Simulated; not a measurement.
**Geometry relaxation, with input and output: Pd2S (charge +1)**

The run: geometry relaxation of Pd2S, charge +1, multiplicity 4. Method and program: UKS PBE0-D4/def2-TZVP.

The geometry: PBE0-D4/def2-TZVP start. Figures and captions count atoms from 1; the log counts them from 0 in places.

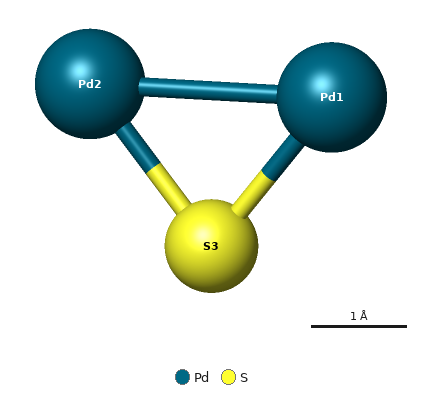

Figure 1. The starting structure (ball-and-stick view, seen at a tilt; atoms are numbered from 1 in the order of the input). Sticks mark near contacts. Bond lengths as drawn: Pd–Pd 2.69 Å and Pd–S 2.13 to 2.14 Å.

Key numbers:

| quantity | value |
| --- | --- |
| outcome | converged |
| total energy | −17785.4831 eV |
| mean-field energy | −17785.3629 eV |
| dispersion energy | −0.1203 eV |
| ⟨S²⟩ | 3.757 |
| HOMO (either spin) | −12.15 eV |
| LUMO (either spin) | −9.17 eV |
| largest force (length of the vector) at the end | 0.001 eV/Å |
| hardware | 4 threads of Arm Neoverse V1, 95 GiB of memory available, shared host |
| wall time | 17 s (CPU time 64 s) |
| peak memory | 0.29 GiB |

Input file:
```yaml
crystal:
  periodic: [false, false, false]
  atoms:
    - {symbol: Pd, position_ang: [-1.189494, -0.221743, 0.803659]}
    - {symbol: Pd, position_ang: [0.991717, -0.853173, -0.635090]}
    - {symbol: S, position_ang: [0.197776, 1.074906, -0.168558]}
basis:
  gaussian: {orbitals: def2-TZVP}
total_charge: 1
magnetization: {spin_polarized: true, initial_magnetization: 3}
hamiltonian: {xc: pbe0, dispersion: d4}
scf: {lower_state_search: "off"}
output: {orbitals: {seedname: orbitals}}
relax: {f_tol: 0.02, max_steps: 100}
```

Command:
```bash
dft run in.yaml --threads 4 --pin off --events-out ev --progress --plain --max-ram 3916MiB
```

What the program printed:
```
Functional definition: PBE0
  name "PBE0"
  cite "Adamo & Barone, J. Chem. Phys. 110, 6158 (1999) doi:10.1063/1.478522"
  cite "Perdew, Burke & Ernzerhof, Phys. Rev. Lett. 77, 3865 (1996) doi:10.1103/PhysRevLett.77.3865"
  parent pbe
  parameter a = 0.25
  parameter kappa = 0.804
  parameter beta = 0.06672455060314922
  exchange = (1 - a)*pbe_x(kappa = kappa, mu = beta*pi^2/3) + a*exact_x
  correlation = pbe_c(beta = beta)
these checks for a lower state are left out or cut short: stability, starts, cluster_reference, orbital_swaps, neighbouring_geometries, increment
1063 factors; integrals over basis functions are off by at most 3.2e-4 eV
mean field evaluation 1: about -17766.1293 eV, gradient 7.6e1 eV
mean field evaluation 2: about -17519.6085 eV, gradient 2.6e2 eV
mean field evaluation 4: about -17782.2266 eV, gradient 2.6e1 eV
mean field evaluation 8: about -17784.9949 eV, gradient 3.7e-1 eV
mean field evaluation 16: about -17785.1556 eV, gradient 1.3e-2 eV
mean field evaluation 32: about -17785.1556 eV, gradient 8.3e-5 eV
mean field -17785.15559546 eV, -653.5924129218 hartree, gradient 7.4e-6 eV, S^2 3.758641; 0 other end points of the search recorded, 0 dependent functions left out
the calculation of the forces begins
reference -17785.15563511 eV, -653.5924143789 hartree; 27, 24 occupied and 90, 93 virtual orbitals, 1063 factors
relax step   1: F+E_penalty+E_count = -17785.25017044 eV  Δ(F+E_penalty+E_count) = +0.000e0 eV  max|allowed force component| = 9.083e-1 eV/Å  Δτ_max = 0.0000 Å  (31 SCF iters, accepted)
these checks for a lower state are left out or cut short: stability, starts, cluster_reference, orbital_swaps, neighbouring_geometries, increment
1063 factors; integrals over basis functions are off by at most 3.1e-4 eV
mean field -17785.30041007 eV, -653.5977347605 hartree, gradient 2.8e-6 eV, S^2 3.758059; 0 other end points of the search recorded, 0 dependent functions left out
the calculation of the forces begins
reference -17785.30044963 eV, -653.5977362144 hartree; 27, 24 occupied and 90, 93 virtual orbitals, 1063 factors
relax step   2: F+E_penalty+E_count = -17785.39437452 eV  Δ(F+E_penalty+E_count) = -1.442e-1 eV  max|allowed force component| = 1.837e-1 eV/Å  Δτ_max = 0.1336 Å  (43 SCF iters, accepted)
these checks for a lower state are left out or cut short: stability, starts, cluster_reference, orbital_swaps, neighbouring_geometries, increment
1063 factors; integrals over basis functions are off by at most 3.1e-4 eV
mean field evaluation 64: about -17785.3338 eV, gradient 2.1e-6 eV
mean field -17785.33379148 eV, -653.5989615048 hartree, gradient 2.1e-6 eV, S^2 3.757510; 0 other end points of the search recorded, 0 dependent functions left out
the calculation of the forces begins
reference -17785.33383097 eV, -653.5989629560 hartree; 27, 24 occupied and 90, 93 virtual orbitals, 1063 factors
relax step   3: F+E_penalty+E_count = -17785.42803483 eV  Δ(F+E_penalty+E_count) = -3.366e-2 eV  max|allowed force component| = 1.940e-1 eV/Å  Δτ_max = 0.0833 Å  (39 SCF iters, accepted)
these checks for a lower state are left out or cut short: stability, starts, cluster_reference, orbital_swaps, neighbouring_geometries, increment
1063 factors; integrals over basis functions are off by at most 3.2e-4 eV
mean field -17785.36139811 eV, -653.5999760297 hartree, gradient 2.3e-6 eV, S^2 3.756601; 0 other end points of the search recorded, 0 dependent functions left out
the calculation of the forces begins
reference -17785.36143751 eV, -653.5999774774 hartree; 27, 24 occupied and 90, 93 virtual orbitals, 1063 factors
relax step   4: F+E_penalty+E_count = -17785.47656151 eV  Δ(F+E_penalty+E_count) = -4.853e-2 eV  max|allowed force component| = 1.620e-1 eV/Å  Δτ_max = 0.1680 Å  (39 SCF iters, accepted)
these checks for a lower state are left out or cut short: stability, starts, cluster_reference, orbital_swaps, neighbouring_geometries, increment
1063 factors; integrals over basis functions are off by at most 3.1e-4 eV
mean field -17785.36015927 eV, -653.5999305029 hartree, gradient 3.5e-6 eV, S^2 3.756529; 0 other end points of the search recorded, 0 dependent functions left out
the calculation of the forces begins
reference -17785.36019833 eV, -653.5999319384 hartree; 27, 24 occupied and 90, 93 virtual orbitals, 1063 factors
relax step   5: F+E_penalty+E_count = -17785.48139169 eV  Δ(F+E_penalty+E_count) = -4.830e-3 eV  max|allowed force component| = 5.128e-2 eV/Å  Δτ_max = 0.0987 Å  (33 SCF iters, accepted)
these checks for a lower state are left out or cut short: stability, starts, cluster_reference, orbital_swaps, neighbouring_geometries, increment
1063 factors; integrals over basis functions are off by at most 3.1e-4 eV
mean field -17785.36270473 eV, -653.6000240471 hartree, gradient 2.4e-6 eV, S^2 3.756558; 0 other end points of the search recorded, 0 dependent functions left out
the calculation of the forces begins
reference -17785.36274389 eV, -653.6000254861 hartree; 27, 24 occupied and 90, 93 virtual orbitals, 1063 factors
relax step   6: F+E_penalty+E_count = -17785.48297497 eV  Δ(F+E_penalty+E_count) = -1.583e-3 eV  max|allowed force component| = 4.010e-2 eV/Å  Δτ_max = 0.0400 Å  (34 SCF iters, accepted)
these checks for a lower state are left out or cut short: stability, starts, cluster_reference, orbital_swaps, neighbouring_geometries, increment
1063 factors; integrals over basis functions are off by at most 3.1e-4 eV
mean field evaluation 96: about -17785.2353 eV, gradient 6.2e-1 eV
mean field -17785.36283044 eV, -653.6000286667 hartree, gradient 2.0e-6 eV, S^2 3.756543; 0 other end points of the search recorded, 0 dependent functions left out
the calculation of the forces begins
reference -17785.36286961 eV, -653.6000301063 hartree; 27, 24 occupied and 90, 93 virtual orbitals, 1063 factors
relax step   7: F+E_penalty+E_count = -17785.48309269 eV  Δ(F+E_penalty+E_count) = -1.177e-4 eV  max|allowed force component| = 6.260e-4 eV/Å  Δτ_max = 0.0050 Å  (36 SCF iters, accepted)
```

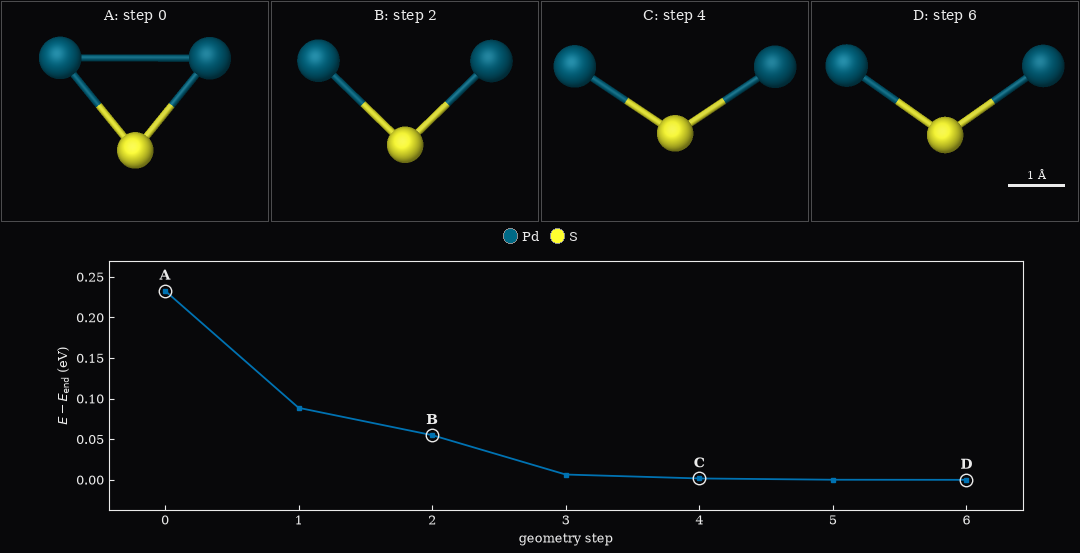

Figure 2. Frames of the relaxation (ball-and-stick view, seen at a tilt) above the curves, on which the letters mark them (the first geometry is step 0 here and step 1 in the log).

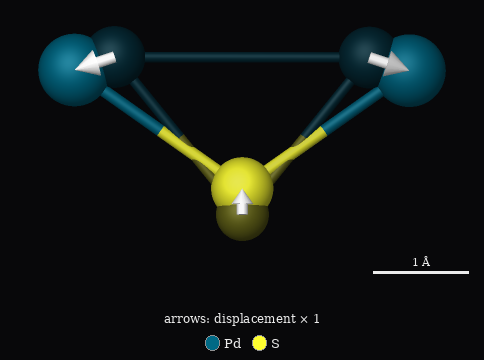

Figure 3. Start (faint) and end (solid) with the displacements as white arrows, at true length (ball-and-stick view, seen at a tilt). The two geometries are laid on each other by the best rigid fit. The largest moves after the best rigid fit, 0.44 Å, are those of Pd1 and Pd2. Largest moves by element: Pd 0.44 Å, S 0.28 Å. Among the contacts that change: Pd1–Pd2 2.688 → 3.532 Å, Pd1–S3 2.133 → 2.161 Å, Pd2–S3 2.137 → 2.161 Å. Bonds break: Pd1–Pd2 (2.69 → 3.53 Å). Among the angles that change: Pd1–S3–Pd2 78.0° → 109.6°. After 6 geometry steps the energy has fallen by 0.233 eV. The largest force component goes from 0.91 to 0.00063 eV/Å. (Atoms are counted from 1 in the order of the input.)

```
Total energy: -17785.48313187 eV, -653.6044496627 hartree
Atom 0 at    -1.507693     0.010784     1.008820 Å, force     0.000182     0.000319    -0.000133 eV/Å
Atom 1 at     1.358493    -0.817232    -0.881803 Å, force     0.000007     0.000307    -0.000015 eV/Å
Atom 2 at     0.149198     0.806438    -0.127006 Å, force    -0.000189    -0.000626     0.000148 eV/Å
Dipole moment:    -0.069283    -0.374492     0.058979 e Å
Checks for a lower state left out: stability, starts, cluster_reference, orbital_swaps, neighbouring_geometries, increment
```

Trajectory as extended XYZ (Å, eV, eV/Å), 7 frames, from step=1 to step=7:
```
3
Properties=species:S:1:pos:R:3:forces:R:3 step=1 energy=-17785.25017
Pd   -1.1895   -0.2217    0.8037   -0.9083   0.0719   0.6056
Pd    0.9917   -0.8532   -0.6351    0.8309  -0.4089  -0.5424
S     0.1978    1.0749   -0.1686    0.0774   0.3370  -0.0631
3
Properties=species:S:1:pos:R:3:forces:R:3 step=2 energy=-17785.39437
Pd   -1.2913   -0.1659    0.8699   -0.1674   0.1211   0.1080
Pd    1.1024   -0.8582   -0.7090    0.1837   0.0357  -0.1241
S     0.1889    1.0241   -0.1609   -0.0163  -0.1567   0.0162
3
Properties=species:S:1:pos:R:3:forces:R:3 step=3 energy=-17785.42804
Pd   -1.3518   -0.1242    0.9090   -0.0397   0.1126   0.0228
Pd    1.1711   -0.8531   -0.7552    0.0741   0.0814  -0.0523
S     0.1808    0.9773   -0.1539   -0.0344  -0.1940   0.0296
3
Properties=species:S:1:pos:R:3:forces:R:3 step=4 energy=-17785.47656
Pd   -1.4641   -0.0217    0.9807   -0.1620  -0.0272   0.1094
Pd    1.3078   -0.8225   -0.8477    0.1374  -0.1153  -0.0881
S     0.1563    0.8442   -0.1330    0.0247   0.1425  -0.0213
3
Properties=species:S:1:pos:R:3:forces:R:3 step=5 energy=-17785.48139
Pd   -1.5329    0.0335    1.0249    0.0513  -0.0057  -0.0341
Pd    1.3891   -0.8106   -0.9025   -0.0480   0.0229   0.0314
S     0.1438    0.7771   -0.1224   -0.0033  -0.0171   0.0028
3
Properties=species:S:1:pos:R:3:forces:R:3 step=6 energy=-17785.48297
Pd   -1.5068    0.0080    1.0083    0.0235   0.0140  -0.0162
Pd    1.3567   -0.8193   -0.8806   -0.0167   0.0261   0.0103
S     0.1501    0.8113   -0.1278   -0.0068  -0.0401   0.0059
3
Properties=species:S:1:pos:R:3:forces:R:3 step=7 energy=-17785.48309
Pd   -1.5077    0.0108    1.0088    0.0002   0.0003  -0.0001
Pd    1.3585   -0.8172   -0.8818    0.0000   0.0003   0.0000
S     0.1492    0.8064   -0.1270   -0.0002  -0.0006   0.0001
```

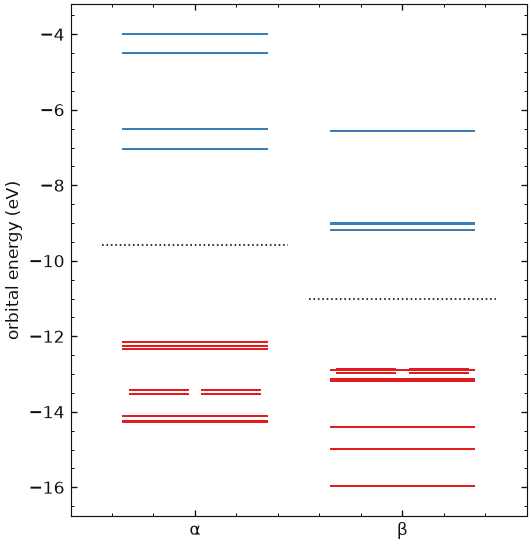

Figure 4. Orbital energies near the frontier for α and β spins; the dotted line parts filled from empty levels, and levels within 0.02 eV of each other stand side by side. α: highest filled −12.15 eV, lowest empty −7.04 eV, 5.11 eV apart; β: highest filled −12.86 eV, lowest empty −9.17 eV, 3.69 eV apart.

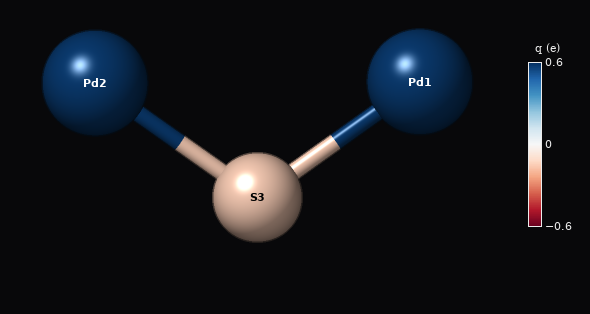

Figure 5. Mulliken charges, as the colour of each atom (ball-and-stick view, seen on its broad side; atoms are numbered from 1 in the order of the input; Mulliken charges depend strongly on the basis). By element: Pd +0.57 and S −0.15 e.
